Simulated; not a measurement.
# The self-interstitial Mg_i (6-fold void) in MgSc2S4 (Fd-3m) at charge +1, part 2 of 2

Aim: the structure, spin and electronic states of Mg_i (6-fold void) in MgSc2S4 (Fd-3m) with charge +1. The model is a cell of 56 host atoms with 1 Mg put in.

Plane-wave PAW DFT, PBEsol; relaxation and single points of a defect supercell at fixed charge in a uniform background.

So far: Starting point; Geometry, PBEsol.

### 3. Single point

Level of this step: plane-wave PAW DFT, PBEsol; single point of a charged defect supercell on the structure relaxed with PBEsol.

The relaxed structure is kept and the sampling changed to a 2×2×2 shifted mesh. This run also reports how far each state near the gap is spread, and the spin density at the nuclei.

The sampling is now a 2×2×2 shifted mesh.

Contents of qp1_M1.point/input.yaml:

```yaml
crystal:
  checkpoint: "../qp1_M1.relax.run"
  host: checkpoint
total_charge: 1
basis:
  ecutwfc: 420
  xc_grid: 2
hamiltonian:
  xc: pbesol
kpoints:
  mp_grid: { grid: [2, 2, 2], shift: [0.5, 0.5, 0.5] }
magnetization:
  spin_polarized: true
  initial_magnetization: 1
  spin_locking: { lock_magnetization: hard }
scf:
  occupations: { method: fermi_dirac, width: 0.01 }
  max_iter: 60
output:
  forces: true
  eigenvalues: true
  charged_corrections:
    epsilon: 6.61
    static_epsilon: 15.67
    defect_position: [0.25, 0.25, 0.007651]
  eigenstates: { localisation: true }
  populations: true
  efg: {}
checkpoint:
  read: "../qp1_M1.relax.run"
  write: "../qp1_M1.point.run"
  compress: false
  write_wavefunctions: false
  write_every: 100000
```

The run is started by

```bash
dft run input.yaml --threads 4 --pin off --max-ram 14131MiB --backend cpu --events-out ev --progress --plain --runs-dir out
```

Numbers of over 12 decimals in the logs are rounded to 6 here.

What it wrote:

```text
[...]
crystal.checkpoint: the structure is that of <dir>, a `relax` run, at its step 7: its result, under pbesol at a charge of 1 e; 57 atoms read, 0 with a starting moment; crystal.structure_sha256 for this input is
[...]
Crystal: 57 atoms, lattice volume = 1184.527 Å³
Basis set: ecut = 420 eV, 23031 PW (Γ), exchange–correlation on 144×144×144 points (8 copies of the dense FFT grid, shifted against one another)
Bands: 286, of which v1, the nominal top of the filled ones, is band 229 counted from 1 (228 counted from 0)
Symmetry: 1 space group operations
[...]
k-points: 4 of 8 (time reversal used)
[...]
Starting moments: Σ|m| = 1 μB on 57 of 57 sites; this step starts from the density that it was given
[...]
SCF iter   8: F=-79415.568604 eV  HF=-79415.568604 eV  |F-HF|=1.79e-9  |Δ(HF+E_count)|=   1.48e-8  Δρ=5.30e-7 (↑5.30e-7 ↓3.86e-7)  dr2=1.62e-8  dr2_m=3.53e-10  M=1.000 μB ∫|m|=1.078 μB  ethr=2.19e-11  ⟨swp⟩=3.0  Hψ=5550  notcnv=0
SCF 1 converged in 8 iterations: F = -79415.568604 eV  dr2 = 1.62e-8
[...]
SCF converged after 8 iterations
Stability checked in part: among states of this total moment the steps that led to this state did not find it unstable. No probe was made; neither looks for a lower state of another moment (fixed_total_moment; see scf.lower_state_search)
Magnetization: 1.0000 μB (229.0000 up, 228.0000 down)
Absolute magnetization: 1.0782 μB (∫|ρ↑−ρ↓|, with the PAW one-centre terms)
[...]
Per-site moments (μB) at R_I (Å): [(0.00643561, 0.995344), (0.00634489, 0.994881), (0.0063345, 0.994801), [... 54 left out ...]
Free energy (F): -79415.568604 eV
[...]
Internal energy: -79415.566219 eV  (E = F + TS)
E sigma→0 (E₀):  -79415.567411 eV
Entropy (-TS):   -0.002385 eV (-0.042 meV/atom)
Fermi energy:    7.960233 (↑ 7.964680, ↓ 6.964704) eV
[...]
--- Forces (eV/Å), atoms counted from 1 ---
  atom   1  Mg    -0.00514375    -0.00209764    -0.01499766
  atom   2  Mg     0.00277097     0.00281652    -0.00317043
  [... 1 atom left out ...]
  atom   4  Mg     0.00103726     0.00183974    -0.01053056
  atom   5  Mg     0.00445898     0.00289433    -0.00818905
  [... 11 atoms left out ...]
  atom  17  Sc    -0.01577546     0.01894153     0.00425963
  [... 3 atoms left out ...]
  atom  21  Sc     0.01691267    -0.01807009     0.00227748
  [... 3 atoms left out ...]
  atom  25  S     -0.00817852    -0.00427848     0.02307375
  [... 3 atoms left out ...]
  atom  29  S      0.01539271     0.01570216    -0.04881472
  [... 19 atoms left out ...]
  atom  49  S     -0.01627125    -0.01495478     0.00598028
  [... 3 atoms left out ...]
  atom  53  S     -0.00396590    -0.00880805     0.02216892
  [... 3 atoms left out ...]
  atom  57  Mg     0.00148883     0.00132097    -0.01649572
  max |Σ_I F_I| component: 3.27e-5 eV/Å
--- PAW observables at the nuclei: V_zz in 10²¹ V/m², potentials from the cell's mean, atoms counted from 1 ---
  atom   1  Mg V_zz =    +0.384838   η = 0.5597   by run symmetry: allowed
            electrostatic potential = -1100.797977 V   contact ρ = 7763.519481 e/Å³   contact ρ_s (e/Å³): all electrons +0.297511, valence +0.294299
  [... 4 lines on atoms farther from the defect left out ...]
  atom   4  Mg V_zz =    +0.340498   η = 0.5297   by run symmetry: allowed
[...]
atom   5  Mg V_zz =    -2.617138   η = 0.3563   by run symmetry: allowed
[...]
atom  17  Sc V_zz =    +2.586773   η = 0.3385   by run symmetry: allowed
[...]
atom  21  Sc V_zz =    +2.579986   η = 0.3406   by run symmetry: allowed
[...]
atom  25  S  V_zz =    -3.965199   η = 0.6861   by run symmetry: allowed
[...]
atom  29  S  V_zz =    +0.656697   η = 0.8851   by run symmetry: allowed
[...]
atom  49  S  V_zz =    -0.597499   η = 0.9102   by run symmetry: allowed
[...]
atom  53  S  V_zz =    -3.965921   η = 0.6855   by run symmetry: allowed
[...]
atom  57  Mg V_zz =    +1.902165   η = 0.8173   by run symmetry: allowed
[...]
--- Charged-cell corrections in eV (Makov–Payne, q = +1.000 e, ε = 6.610 of the electrons, 15.670 with the ions) ---
[...]
E_corr1          = +0.292086  (monopole, q²α_M/2εL)
  F Makov-Payne    = n/a  (the rows are of the electrons' constant alone; dft place-levels tells what screens the charge)
[...]
--- Band table (eV; the first three rows and the last of 8) ---
[...]
[... further k-points left out ...]
--- Löwdin populations: 57 sites ---
  site symbol       q [e]    m [muB]
     0     Mg      8.5712     0.0157
     1     Mg      8.5636     0.0139
  [... 1 atom left out ...]
     3     Mg      8.5703     0.0154
     4     Mg      8.5822     0.0176
  [... 11 atoms left out ...]
    16     Sc     10.2315     0.0852
  [... 3 atoms left out ...]
    20     Sc     10.2314     0.0853
  [... 3 atoms left out ...]
    24      S      6.8298    -0.0020
  [... 3 atoms left out ...]
    28      S      6.8259    -0.0010
  [... 19 atoms left out ...]
    48      S      6.8255    -0.0011
  [... 3 atoms left out ...]
    52      S      6.8301    -0.0020
  [... 3 atoms left out ...]
    56     Mg      8.5705     0.0009
  spilling = 0.005197 (of n_electrons = 457.000000)
```

The job ended after 3.8 min (4 threads of Arm Neoverse V1, shared host; peak memory 6.3 GiB).

In the SCF lines HF is the Harris–Foulkes energy and dr2 the Hartree energy of the density residual, in eV; the loop may stop once dr2 is under the threshold and the program's other checks hold. Hψ counts applications of the Hamiltonian.

Under PBEsol at a 2×2×2 shifted mesh the largest force component on this structure is 0.05 eV/Å.

From eigenstates.tsv, first k-point; energies on the run's zero. The participation number counts the atoms that a state is spread over, of 57; bands count from 0.

| spin | band | energy (eV) | occupation | participation | largest share on | share |
| --- | --- | --- | --- | --- | --- | --- |
| down | 222 | 5.421 | 1.00 | 22.6 | S40 | 0.09 |
| down | 223 | 5.547 | 1.00 | 31.8 | S41 | 0.07 |
| down | 224 | 5.548 | 1.00 | 30.7 | S52 | 0.08 |
| down | 225 | 5.650 | 1.00 | 30.6 | S30 | 0.07 |
| down | 226 | 5.901 | 1.00 | 29.9 | S44 | 0.07 |
| down | 227 | 5.922 | 1.00 | 31.4 | S44 | 0.07 |
| down | 228 | 7.995 | 0.00 | 37.2 | Sc17 | 0.05 |
| down | 229 | 8.065 | 0.00 | 26.8 | Sc24 | 0.07 |
| down | 230 | 8.087 | 0.00 | 25.2 | Sc13 | 0.10 |
| down | 231 | 8.213 | 0.00 | 25.9 | Sc21 | 0.09 |
| down | 232 | 8.255 | 0.00 | 30.6 | Sc17 | 0.05 |
| up | 223 | 5.542 | 1.00 | 31.8 | S41 | 0.07 |
| up | 224 | 5.543 | 1.00 | 30.7 | S52 | 0.08 |
| up | 225 | 5.645 | 1.00 | 30.6 | S30 | 0.07 |
| up | 226 | 5.897 | 1.00 | 29.8 | S44 | 0.07 |
| up | 227 | 5.918 | 1.00 | 31.3 | S44 | 0.07 |
| up | 228 | 7.927 | 0.98 | 35.8 | Sc21 | 0.05 |
| up | 229 | 8.037 | 0.00 | 26.4 | Sc24 | 0.08 |
| up | 230 | 8.061 | 0.00 | 23.4 | Sc13 | 0.11 |
| up | 231 | 8.166 | 0.00 | 25.0 | Sc21 | 0.10 |
| up | 232 | 8.218 | 0.00 | 31.0 | Sc17 | 0.06 |
| up | 233 | 8.287 | 0.00 | 31.1 | Sc13 | 0.07 |

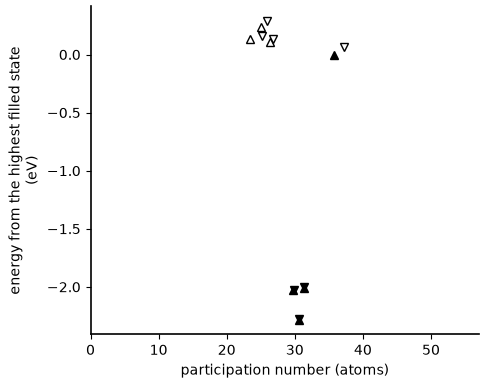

States next to the filling edge at the first k-point: energy against spread. Filled marks are occupied, open marks empty; triangles up and down are the spins.

Under PBEsol at the first k-point of a 2×2×2 shifted mesh, the highest filled state is spin up, spread over 36 of 57 atoms, and the lowest empty one, 0.07 eV above it, is spin down, spread over 37 of 57 atoms.

Löwdin populations of the atoms near the centre, and their excess over far atoms of the same element, which can also hold differences between inequivalent host sites (the log counts sites from 0):

| atom | distance from the centre (Å) | electrons | excess |
| --- | --- | --- | --- |
| Mg57 | 0.20 | 8.571 | 0.007 |
| S29 | 2.25 | 6.826 | 0.138 |
| S49 | 2.27 | 6.825 | 0.138 |
| S25 | 2.40 | 6.830 | 0.142 |
| S53 | 2.40 | 6.830 | 0.142 |
| Sc17 | 2.73 | 10.231 | 0.049 |
| Sc21 | 2.73 | 10.231 | 0.049 |
| Mg5 | 3.01 | 8.582 | 0.018 |

The largest moments in the atoms' spheres: Sc21 0.05, Sc17 0.05, Sc9 0.04, Sc13 0.04, Sc10 0.03, Sc11 0.03 μB.

Contact couplings A = (2/3) μ0 ge μB gN μN ρs / (2S h), for each element's most abundant magnetic isotope:

| atom | isotope | distance from the centre (Å) | contact spin density (e/Å³) | A (MHz) |
| --- | --- | --- | --- | --- |
| Sc21 | 45Sc | 2.73 | 0.0795 | 12.8 |
| Sc17 | 45Sc | 2.73 | 0.0793 | 12.8 |
| Mg6 | 25Mg | 5.96 | 0.314 | -12.7 |
| Mg7 | 25Mg | 5.96 | 0.313 | -12.7 |
| Mg5 | 25Mg | 3.01 | 0.309 | -12.5 |
| Mg1 | 25Mg | 3.75 | 0.298 | -12.1 |
| Mg2 | 25Mg | 6.43 | 0.297 | -12.0 |
| Mg3 | 25Mg | 6.43 | 0.296 | -12.0 |
| Mg4 | 25Mg | 3.75 | 0.293 | -11.9 |
| Mg8 | 25Mg | 7.90 | 0.266 | -10.8 |

From the caveats of place-levels on the PBEsol run of this state at a 2×2×2 shifted mesh, each cut to its opening words:

- charge +1 (1 μB): it parts from the run at its places by a charge that spreads by about 4.4 Å along one vector (1.8 Å or more is wide), by its potential at epsilon 6.61, taken [...]
- charge +1 (1 μB): a band-filling correction moves a carrier to the host's band edge, which changes its energy by -0.060 eV
- charge +1 (1 μB): its displacements don't fall off away from the defect: farther atoms stand 0.077 Å off the host's places

### 4. Summary of results

```yaml
charge: +1
total_moment: 1.00 μB, locked in the input
energy_gained_in_the_first_finished_relaxation_of_this_state_as_set_up: 2.96 eV, from the start as set up
largest_displacement_from_the_places_given_at_the_start: 0.45 Å
neighbours_of_mg57: S 2.30, S 2.30, S 2.39, S 2.40, Mg 2.81, Sc 2.86, Sc 2.86 Å
highest_filled_state_at_the_first_k_point: spin up, spread over 36 of 57 atoms
lowest_empty_state_at_the_first_k_point: 0.07 eV above it, spin down, spread over 37 of 57 atoms
```

What this shows: At charge +1 the cell relaxes by 2.96 eV from its start (a figure that depends in part on that start) in its first finished relaxation; after the last one (PBEsol) atoms stand up to 0.45 Å from the places given at the start; at the first k-point the highest filled state is spread over 36 of 57 atoms and the lowest empty one lies 0.07 eV above it. place-levels (PBEsol) holds charge +1 at 1 μB, and puts (+2/+1) at 1.48 eV (with band filling) (no change of the lowest state) and (+1/0) at 1.46 eV (with band filling) (no change of the lowest state) above the valence top, with a gap of 1.46 eV. The energy fell by 2.962 eV from the randomly displaced start; against the sites as typed, Mg5 ends farthest off, by 0.45 Å, once the mean shift is taken out. Against a neutral run at the same places, place-levels reads the difference in charge as wide (4.38 Å where it is widest against the cell, wide from 1.83 Å); the carrier so read can be that of either run. Under PBEsol at a 2×2×2 shifted mesh, the place-levels run that reads this state adds a band-filling term of -0.06 eV, which it does where it finds carriers beyond a band edge of the host. Under PBEsol the spin or a carrier reads as spread out; as far as it is, those hyperfine couplings shrink as the cell grows and aren't those of a centre alone. Limits: PBEsol makes the gap too small and tends to spread out bound carriers.

[Logs are printed without paths, hosts, clocks, repeated set-up lines and the standing remarks that a program may print on its own settings, such as how far it seeks lower states.]

[Hosts, paths, dates, database ids (printed as entryN), source tags and the programs' standing remarks are cut or masked in the printed files.]

[A defect's name tells the site on which it was built; relaxed atoms can leave that site.]

[For some hosts the program warned that the k-mesh of the response run may be too coarse for force constants and the static dielectric constant; such warnings are not shown here.]
